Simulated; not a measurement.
# Single-point calculation of GaIr

System: GaIr (Pm-3m, 2 atoms in the cell).
Method: DFT, r2SCAN, plane waves, PAW, no spin polarisation.

The structure derives from an entry of the Crystallography Open Database.

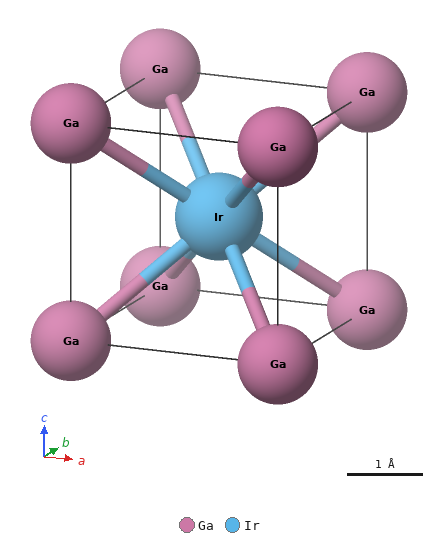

*The input geometry (ball-and-stick view of the cell of the calculation, seen slightly off an axis). An atom can appear more than once, as a periodic image.*

Near neighbours in the periodic cell (some may lie outside the picture): Ga has 8 Ir at 2.60 Å; Ir has 8 Ga at 2.60 Å.

Summary:

- outcome: converged
- space group (tolerance 0.01 Å): Pm-3m (221)
- electrons treated: 30
- free energy: −15739.8414 eV
- Fermi energy: 21.094 eV
- pressure: 5.66 GPa
- largest force (length of the vector): under 0.001 eV/Å
- hardware: 4 threads of Arm Neoverse V1, 112 GiB of memory available, shared host
- wall time: 5.3 s (CPU time 20 s)
- peak memory: 0.48 GiB

Settings chosen away from the usual ones: kpoints.mp_grid.grid = [18, 18, 18]. Spin–orbit coupling is left out, which matters for Ir. The cell is under a pressure of 5.7 GPa at this level, so it is not at its equilibrium volume.

Input:
```yaml
crystal:
  lattice:
    - [3.0039983723, 0.0, 0.0]
    - [0.0, 3.0039983723, 0.0]
    - [0.0, 0.0, 3.0039983723]
  atoms:
    - { symbol: Ga, position: [0.0, 0.0, 0.0] }
    - { symbol: Ir, position: [0.5, 0.5, 0.5] }
basis:
  ecutwfc: 500
  ecutrho_ratio: 4
kpoints:
  mp_grid: { grid: [18, 18, 18] }
hamiltonian:
  xc: r2scan
scf:
  occupations: { method: gaussian, width: 0.05 }
output:
  forces: true
  stress: true
  write_density: true
  write_potential: true
  elf: true
  volumetric_format: npy
```

Launched with:
```bash
dft run input.yaml --threads 4 --pin off --max-ram 9216MiB --backend cpu --events-out ev --progress --plain --runs-dir out
```

Output:
```
Engine: dft, aarch64-unknown-linux-gnu
Pseudopotentials: kind: paw
Pseudopotential: Ga, paw, valence charge 13, recommended cutoff 500 eV (meta_gga), Ga.paw
Pseudopotential: Ir, paw, valence charge 17, recommended cutoff 500 eV (meta_gga), Ir.paw
Functional definition: r2SCAN
  parameter k0 = 0.174
  parameter k1 = 0.065
  parameter a1 = 4.9479
  exchange = r2scan_x(k0 = k0, k1 = k1, a1 = a1)
  correlation = r2scan_c
Crystal: 2 atoms, lattice volume = 27.108 Å³
Basis set: ecut = 500 eV, 691 PW (Γ), exchange–correlation on 96×96×96 points (64 copies of the dense FFT grid, shifted against one another)
Bands: 19, of which v1, the nominal top of the filled ones, is band 15 counted from 1 (14 counted from 0)
Symmetry: 48 space group operations
Space group: Pm-3m (ITA 221), of the structure as read, at distance tolerance 3.0e-5 Å
k-points: 220 of 5832
Non-local potential: Ga, projectors of the file, l = 0: 2, l = 1: 2, l = 2: 3, l = 3: 1
Non-local potential: Ir, projectors of the file, l = 0: 3, l = 1: 2, l = 2: 2, l = 3: 1
PAW form: soft (Blöchl's): semilocal exchange-correlation on the pseudo side does not see the compensation charge
PAW frozen core: Ga, regenerated for the run's functional (the file was generated under x = pbe(κ = 0.804, μ = 0.2195149727645171), c = pbe(β = 0.06672455060314922))
PAW frozen core: Ir, regenerated for the run's functional (the file was generated under x = pbe(κ = 0.804, μ = 0.2195149727645171), c = pbe(β = 0.06672455060314922))
PAW one-centre angular grid: Ga, 590 points (default); XC on 160 Gauss nodes
PAW one-centre angular grid: Ir, 590 points (default); XC on 160 Gauss nodes
Initial density: superposition of atomic densities (neutral atoms: chi_scale 0, normalization atom), corrected by the library's trained network
Initial wavefunctions: pseudopotential atomic-orbital guess
Functional: x = r2scan, c = r2scan; τ floored in thin density (d = 2e-4 eV/Å³)
SCF iter   1: F=—  HF=-15739.809725 eV  |F-HF|=—  |Δ(HF+E_count)|=         —  Δρ=1.33e-2  dr2=2.47e-2  dr2_τ=5.20e-2  ethr=1.77e-3  ⟨swp⟩=4.9  Hψ=17345  notcnv=0
preconditioner: auto → none  [metal: Δε(μ)=0.008 eV  Ē_g=15.367 eV  σ=0.050 eV  W_gap=0.08  n_scr=6 (ndim 8)  ℏωp=33.5 eV  f_vac=0.000  D(μ)=0.80/eV (n_scr^D=6)  sad-step TF]
SCF iter   2: F=—  HF=-15739.841145 eV  |F-HF|=—  |Δ(HF+E_count)|=   3.14e-2  Δρ=6.23e-3  dr2=5.39e-3  dr2_τ=4.55e-4  ethr=8.23e-5  ⟨swp⟩=2.0  Hψ=9255  notcnv=0  defer=5
SCF iter   3: F=—  HF=-15739.842169 eV  |F-HF|=—  |Δ(HF+E_count)|=   1.02e-3  Δρ=3.96e-3  dr2=3.87e-3  dr2_τ=5.61e-4  ethr=1.80e-5  ⟨swp⟩=2.4  Hψ=7477  notcnv=0  defer=5
SCF iter   4: F=—  HF=-15739.841368 eV  |F-HF|=—  |Δ(HF+E_count)|=   8.00e-4  Δρ=1.73e-3  dr2=4.10e-4  dr2_τ=9.72e-5  ethr=1.29e-5  ⟨swp⟩=2.8  Hψ=7687  notcnv=0  defer=5
SCF iter   5: F=—  HF=-15739.841357 eV  |F-HF|=—  |Δ(HF+E_count)|=   1.09e-5  Δρ=3.71e-4  dr2=1.08e-5  dr2_τ=7.96e-7  ethr=1.37e-6  ⟨swp⟩=2.1  Hψ=5021  notcnv=0  defer=5
SCF iter   6: F=—  HF=-15739.841364 eV  |F-HF|=—  |Δ(HF+E_count)|=   6.85e-6  Δρ=8.32e-5  dr2=1.14e-6  dr2_τ=6.78e-8  ethr=3.60e-8  ⟨swp⟩=2.4  Hψ=6527  notcnv=0  defer=5
SCF iter   7: F=-15739.841364 eV  HF=-15739.841364 eV  |F-HF|=3.64e-11  |Δ(HF+E_count)|=   8.46e-8  Δρ=6.76e-6  dr2=5.00e-9  dr2_τ=2.93e-10  ethr=3.33e-10  ⟨swp⟩=6.8  Hψ=26954  notcnv=0
SCF 1 converged in 7 iterations: F = -15739.841364 eV  dr2 = 5.00e-9
  greatest PAW one-centre occupation: 1.002 electrons in one spin orbital (limit 2), on the Ir atom at site 1 (counted from 0), in its partial waves of l = 1
```

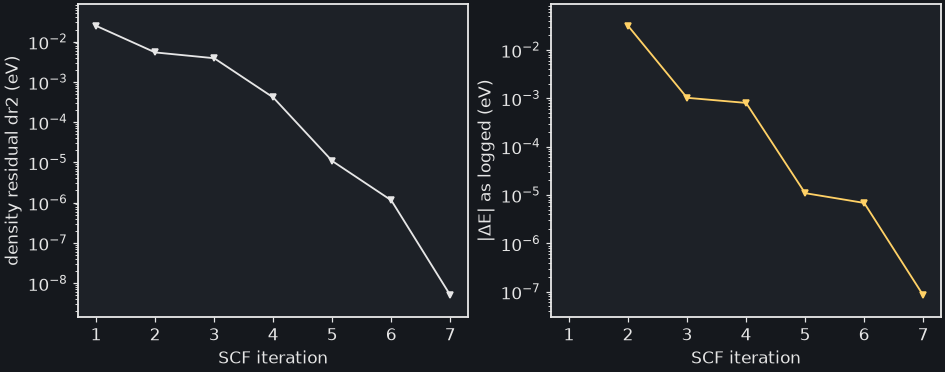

*Convergence of the self-consistent field: density residual dr2 and size of the energy change against the SCF iteration.*

The residual falls at every step.

```
SCF converged after 7 iterations
Free energy (F): -15739.841364 eV
Harris-Foulkes:  -15739.841364 eV  (|F-HF|=3.64e-11)
Internal energy: -15739.840603 eV  (E = F + TS)
E sigma→0 (E₀):  -15739.840984 eV
Entropy (-TS):   -0.000761 eV (-0.381 meV/atom)
Fermi energy:    21.093549 eV
--- Per-component energies (eV) ---
  E_band       = -84.794426
  E_kinetic    = 744.558798
  E_local      = -2602.234630  (includes V_loc(G=0)·N_el)
  E_nonlocal   = 503.788492
  E_hartree    = 1155.371852
  E_xc         = -319.416629
  E_vxc        = -395.931018  (∫ρ·V_xc dr)
  E_paw        = -11256.868392  (= ΣΔE_a)
  E_vpaw       = -669.990860  (= ΣTr[D̂ρ^β])
  E_aug_tail   = -0.000065  (compensation charges beyond the density's cutoff)
  E_vtau       = 24.273984  (kinetic-family band-sum trace: ∫τ·v_τ [+ j·A + Jᵃ·Aᵃ] dr)
  E_ewald      = -3964.070064
  E_core_change = -0.969963  (= ΣΔE_core)
  E_smearing   = -0.000761  (= −TS)
  E_closure    = -0.000000  (closes the sum)
  Σ components = -15739.841364   (vs F -15739.841364, Δ=0.00e0)
--- Forces (eV/Å), atoms counted from 1 ---
  atom   1  Ga    -0.00000000    -0.00000000     0.00000000
  atom   2  Ir     0.00000000    -0.00000000     0.00000000
  max |Σ_I F_I| component: 1.51e-29 eV/Å
--- Stress (GPa, compression-positive) ---
        5.657607      -0.000000       0.000000
        0.000000       5.657607       0.000000
        0.000000       0.000000       5.657607
  P = ⅓ Tr σ = 5.6576 GPa (56.576 kbar)
--- Band table (eV; the first three rows and the last of 220) ---
  k-point 0: bands = ["-73.6369", "-29.9016", "-29.9016", "-29.9016", "4.7240", "4.7240", "4.9979", "4.9979", "4.9979", "7.3942", "15.5013", "15.5013", "19.3650", "19.3650", "19.3650", "25.0544", "25.0544", "25.0544", "31.2858"]
  k-point 1: bands = ["-73.6367", "-29.9067", "-29.9012", "-29.9012", "4.7262", "4.7318", "4.9963", "4.9963", "4.9989", "7.4603", "15.5115", "15.5195", "19.2564", "19.2564", "19.3666", "24.6846", "25.2271", "25.2271", "31.5697"]
  k-point 2: bands = ["-73.6362", "-29.9215", "-29.9000", "-29.9000", "4.7326", "4.7544", "4.9918", "4.9918", "5.0018", "7.6571", "15.5416", "15.5597", "18.9705", "18.9705", "19.3714", "23.8213", "25.7056", "25.7056", "32.0688"]
  k-point 219: bands = ["-73.6183", "-30.0335", "-30.0335", "-30.0335", "4.8384", "4.8384", "4.8384", "5.1646", "5.1646", "13.8179", "13.8179", "13.8179", "19.5873", "20.9717", "20.9717", "24.5523", "24.5523", "24.5523", "27.9352"]
```

File v_z.tsv:
```
# z_ang	v_es[eV]	v_tot[eV]
# format = dft-planar-average/11
# xc	r2scan
# density_cutoff_ev	2000
# datasets	Ga=:simpson_from_first_knot:soft:shift=0	Ir=:simpson_from_first_knot:soft:shift=0
# lattice	3.003998372	0.000000000	0.000000000
# lattice	0.000000000	3.003998372	0.000000000
# lattice	0.000000000	0.000000000	3.003998372
# sites	2
# site	31	0.000000000	0.000000000	0.000000000
# site	77	1.501999186	1.501999186	1.501999186
0.000000	1.330561e1	4.495340e-1
0.125167	1.333029e1	6.370916e-1
0.250333	1.339489e1	8.221968e-1
0.375500	1.347516e1	7.884067e-1
0.500666	1.344204e1	6.690406e-1
0.625833	1.303594e1	-2.691629e-2
0.751000	1.211059e1	-1.528998e0
0.876166	1.069488e1	-3.663903e0
1.001333	8.883001e0	-6.339365e0
1.126499	6.942535e0	-8.925501e0
1.251666	5.258066e0	-1.102497e1
1.376833	4.108625e0	-1.242697e1
1.501999	3.698171e0	-1.287481e1
1.627166	4.108625e0	-1.242697e1
1.752332	5.258066e0	-1.102497e1
1.877499	6.942535e0	-8.925501e0
2.002666	8.883001e0	-6.339365e0
2.127832	1.069488e1	-3.663903e0
2.252999	1.211059e1	-1.528998e0
2.378165	1.303594e1	-2.691629e-2
2.503332	1.344204e1	6.690406e-1
2.628499	1.347516e1	7.884067e-1
2.753665	1.339489e1	8.221968e-1
2.878832	1.333029e1	6.370916e-1
```

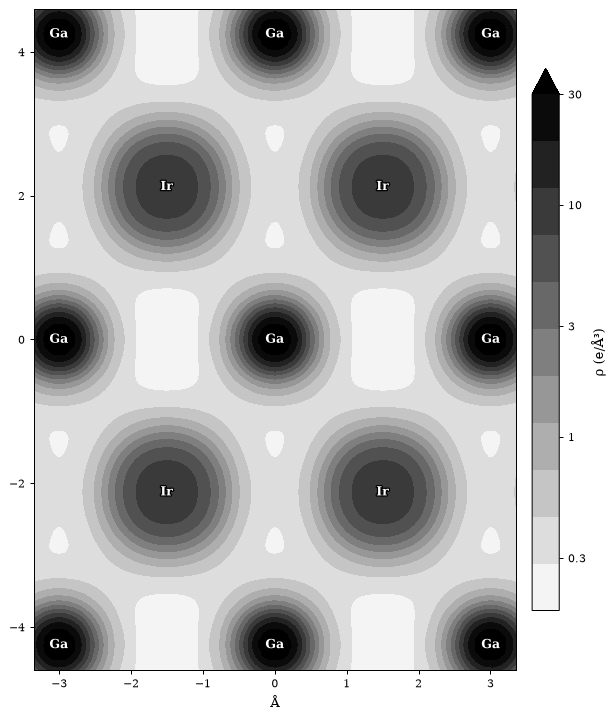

*Valence electron density on the (11̄0) plane of the conventional cell.*

Ga–Ir (2.60 Å): ρ at the midpoint is about 0.41 e/Å³. Away from the nuclei the density in this plane falls to 0.18 e/Å³ at its lowest. Core electrons are frozen (PAW), so the fields are smoothed inside the atomic spheres.
